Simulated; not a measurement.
# How the atoms of MoSe₂ vibrate

MoSe₂ in the hexagonal space group P6₃/mmc, a = 3.248 Å and c = 12.742 Å. Drawn are two of the zone-centre modes. The arrows give direction and relative size of each atom's displacement. Modes computed with LDA by linear response (a plane-wave cutoff of 420 eV and 9 × 9 × 2 k-points), at the computed lattice constants.

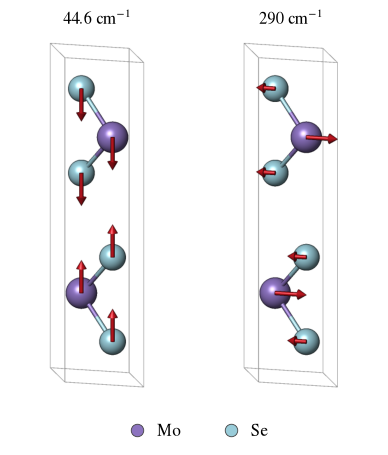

The mode at 44.6 cm⁻¹: Se has 62 % of the kinetic energy. The mode at 290 cm⁻¹ is twofold, so the motion can also point elsewhere; in it Mo has 62 % of the kinetic energy.

The run (DFPT phonons, LDA, MoSe2, 6 atoms, k-mesh 9×9×2, cutoff 420 eV) took 98 s on 4 threads of Intel Xeon at 2.50GHz (Skylake/Cascade Lake), shared host.
